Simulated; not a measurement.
**ZnS2 (Pa-3): a many-body input that goes wrong, and its mend**

Aim: the G0W0 gap of ZnS2 (Pa-3). The first input has a fault.

Main program and level: unnamed code; G0W0 on LDA, plane waves, PAW.

### 1. The starting structure

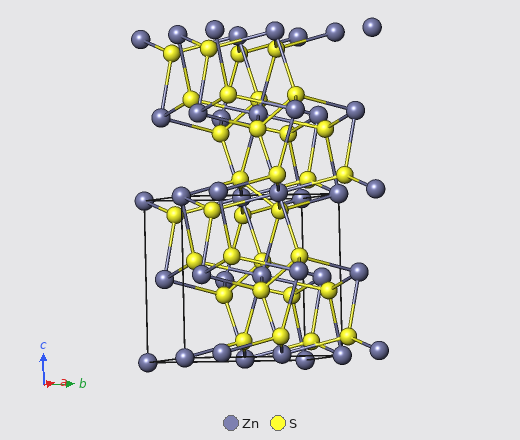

The cell as given, slightly off an axis (zinc blue, sulfur yellow). 2×1×2 cells are drawn. Bonds to atoms that aren't drawn are left out. Some periodic images of atoms are drawn too.

The cell and positions are those that the Materials Project relaxed with its own functionals (PBE, PBE+U or r2SCAN), kept fixed. The default PAW set here is soft_2. Its files were made with PBE.

### 2. First try

Input file input.yaml:

```yaml
crystal:
  lattice:
    - [5.94543046, 0.0, 0.0]
    - [0.0, 5.94543046, 0.0]
    - [0.0, 0.0, 5.94543046]
  atoms:
    - { symbol: Zn, position: [0.5, 0.5, 0.0] }
    - { symbol: Zn, position: [0.5, 0.0, 0.5] }
    - { symbol: Zn, position: [0.0, 0.5, 0.5] }
    - { symbol: Zn, position: [0.0, 0.0, 0.0] }
    - { symbol: S, position: [0.10024639, 0.89975361, 0.39975361] }
    - { symbol: S, position: [0.89975361, 0.39975361, 0.10024639] }
    - { symbol: S, position: [0.39975361, 0.10024639, 0.89975361] }
    - { symbol: S, position: [0.60024639, 0.60024639, 0.60024639] }
    - { symbol: S, position: [0.89975361, 0.10024639, 0.60024639] }
    - { symbol: S, position: [0.10024639, 0.60024639, 0.89975361] }
    - { symbol: S, position: [0.60024639, 0.89975361, 0.10024639] }
    - { symbol: S, position: [0.39975361, 0.39975361, 0.39975361] }
kpoints:
  mp_grid: { grid: [2, 2, 2] }
hamiltonian:
  xc: lda
scf:
  occupations: { method: fixed }
gw:
  n_empty_bands: 221
  ecut_chi: 60
  qp_bands: [v4, c4]
  qp_kpoints: [[0.137, 0.291, 0]]
  screening: { model: contour_deformation }
```

Started as:

```console
$ dft run input.yaml --threads 24 --pin off --max-ram 82944MiB --backend cuda --events-out ev --progress --plain --runs-dir out --devices 1 --max-vram 78GiB
```

Numbers of over 12 decimals in the logs are rounded to 6 here.

The program printed:

```text
Error: invalid value for `gw.qp_kpoints`: the listed point [0.137, 0.291, 0.0] is no point of the k-mesh [2, 2, 2] (kpoints.mp_grid); the nearest is [0.0, 0.5, 0.0]
```

Run time: 0.09 s. Hardware: 24 threads of Arm Neoverse V2, shared host; peak memory 0.053 GiB.

Q: What is the fault?

The input was rejected at the start.

The program's message: “Error: invalid value for `gw.qp_kpoints`: the listed point [0.137, 0.291, 0.0] is no point of the k-mesh [2, 2, 2] (kpoints.mp_grid); the nearest is [0.0, 0.5, 0.0]”

The fault: point off the mesh. Quasiparticle levels are computed on points of the mesh alone.

### 3. A better input

G0W0 replaces the xc potential by the self-energy, built once from these orbitals. Only a window of levels is corrected, while the sums run over the empty bands that the input names.

Changes to input.yaml since step 2:

```diff
@@ -25,6 +25,6 @@
 gw:
-  n_empty_bands: 221
-  ecut_chi: 60
+  n_empty_bands: 158
+  ecut_chi: 48
   qp_bands: [v4, c4]
-  qp_kpoints: [[0.137, 0.291, 0]]
+  qp_kpoints: band_edges
   screening: { model: contour_deformation }
```

The program printed:

```text
GPUs: using 1 of 1 available (devices: 1).
[...]
device memory: the entry about to start is reckoned to put 4.0 GiB on a device that reports 182.5 GiB free (of which the cap on the GPU budget leaves the run 78.0 GiB)
GPU FFT provider: cuFFT
GPU libraries: cuBLAS 13.8.1, cuFFT 12.4.0, cuSOLVER 12.3.2
GPU matrix products: emulated (plane waves: as basis.precision tells), large ones in fixed point in workspaces of 1.00 GiB
Crystal: 12 atoms, lattice volume = 210.160 Å³
Basis set: ecut = 420 eV, 4067 PW (Γ)
Bands: 60, of which v1, the nominal top of the filled ones, is band 48 counted from 1 (47 counted from 0)
Symmetry: 24 space group operations
[...]
k-points: 4 of 8
[...]
GPU buffer pool allocated for 64000 grid points (all kernels)
GPU transforms: local potential and band sums: pruned to the plane-wave sphere, on 40×40×40
[...]
0    45      7.2139   -21.1991     2.7269   -18.3129  0.7594     7.0542     7.0546  root
     0    46      7.2139   -21.1991     2.7269   -18.3129  0.7594     7.0542     7.0546  root
     0    47      7.9372   -21.7102     2.6839   -18.9695  0.7629     7.8804     7.8804  root
     0    48      7.9372   -21.7102     2.6839   -18.9695  0.7629     7.8804     7.8804  root
     0    49      9.5717    -8.6448    -4.1888   -13.8342  0.7624    10.5950    10.5723  root
     0    50     10.0776   -10.7043    -4.1965   -16.1628  0.7762    11.3772    11.3396  root
     0    51     10.7091   -10.2869    -4.5574   -15.9788  0.7365    11.8651    11.8436  root
     0    52     10.7091   -10.2869    -4.5574   -15.9788  0.7365    11.8651    11.8436  root
[...]
3    49      9.7672    -9.5993    -3.9799   -14.6200  0.7746    10.8304    10.8080  root
     3    50      9.7672    -9.5993    -3.9799   -14.6200  0.7746    10.8304    10.8080  root
     3    51      9.7672    -9.5993    -3.9799   -14.6200  0.7746    10.8304    10.8080  root
     3    52      9.7672    -9.5993    -3.9799   -14.6200  0.7746    10.8304    10.8080  root
[key lines of the parts left out:]
SCF converged after 7 iterations
Free energy (F): -19946.305837 eV
Fermi energy:    7.937155 eV
```

It took 1.6 s on 1 × NVIDIA GB200 (shared by 2 runs) with 24 threads; peak memory 1.2 GiB; 3.7 s of CPU time.

Numbers from this step:

| Quantity | Value |
| --- | --- |
| bands summed | 206 |
| RPA ε∞ on this mesh (eigenvalues) | 9.722, 9.722, 9.722 |
| plane waves in the screening matrix | 171 |
| q-points in the mesh | 8 |
| G0W0 gap on the mesh | 2.692 eV |
| k of the valence top | 0, 0, 0 |
| k of the conduction bottom | 0, 0, 0 |
| starting gap on the mesh | 1.635 eV |
| Z at the valence top | 0.7629 |
| Z at the conduction bottom | 0.7624 |
| least direct G0W0 gap on the computed points | 2.692 eV |

The gap on the mesh goes from 1.63 eV to 2.69 eV, a correction of +1.06 eV. Between the two edge states, bare exchange in place of the xc potential would open the gap by 7.93 eV, and correlation takes back 6.87 eV.

### 4. Outcome

| Quantity | Value |
| --- | --- |
| first try | refused after 0.09 s |
| better run | G0W0 gap on the mesh 2.69 eV (2×2×2 mesh, 158 empty bands, screening to 48 eV) |

What this shows: The second run differs in: empty bands, screening cutoff (eV) and points asked. Bands and cutoff are finite, so the gap is not at the basis limit. The miss can reach some tenths of an eV and take either sign; the mesh is an error of its own. The 2×2×2 mesh is coarse for this cell (its supercell is 12 Å along the shortest edge). The RPA ε∞ on it, from the LDA start, is 9.72; such meshes misread the long-range screening, most where the gap is narrow.

[Paths, hosts, dates, memory and timing lines, banners, echoed tables and standing remarks are left out of the program output.]

[Logs are printed without paths, hosts, clocks, repeated set-up lines and the standing remarks that a program may print on its own settings, such as how far it seeks lower states.]

[Runs of the session that timed out or met a known fault of the program may be left out.]

[Cells called generated may have been cut or substituted from an entry of the Crystallography Open Database or the Materials Project.]

[Hosts, paths, dates, database ids (printed as entryN), source tags and the programs' standing remarks are cut or masked in the printed files.]
